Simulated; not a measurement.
# TlBr: infrared lines

TlBr in the cubic space group Fm3̄m; a = 6.422 Å. Zone-centre modes computed with LDA by linear response (a plane-wave cutoff of 420 eV and 8 × 8 × 8 k-points), at the computed lattice constants. Each line is drawn with a width of 4 cm⁻¹, chosen for the plot; the lines are those of transverse modes, and the longitudinal ones of polar modes lie higher.

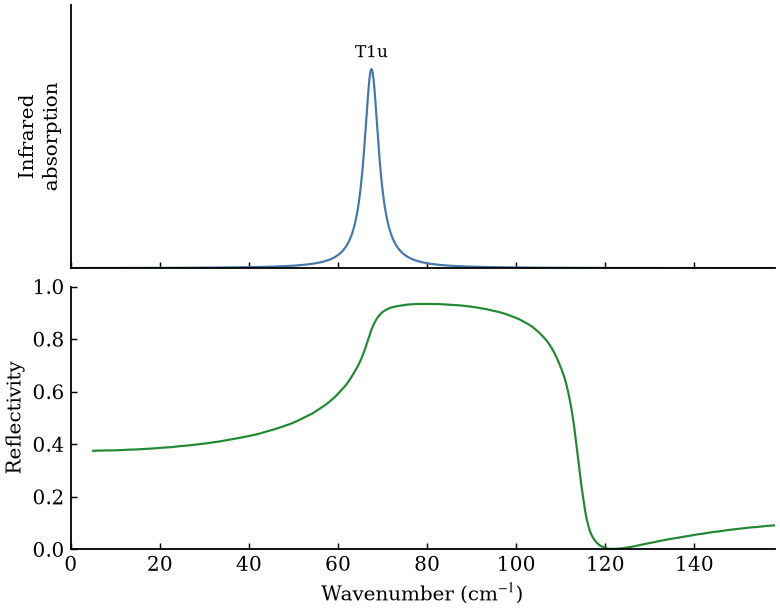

With two atoms in the primitive cell there are 3 optical modes. The two transverse ones lie at 67.5 cm⁻¹; the longitudinal one is lifted by its electric field. The vibrations raise the dielectric constant from 6.01 (electrons alone) to 17.27. By the Lyddane–Sachs–Teller relation the longitudinal partner of the single infrared mode then lies at 114 cm⁻¹. More than 80 % of the light is reflected from about 65 to 105 cm⁻¹: the reststrahlen band. The reflectivity treats each mode as an oscillator whose damping is assumed to be 2 % of its frequency.

This is not the usual form of TlBr, which has the space group Pm3̄m.

Run time: 17 s on 2 threads of Intel Xeon Platinum 8488C (Sapphire Rapids), shared host (DFPT phonons, LDA, TlBr, 2 atoms, k-mesh 8×8×8, cutoff 420 eV).
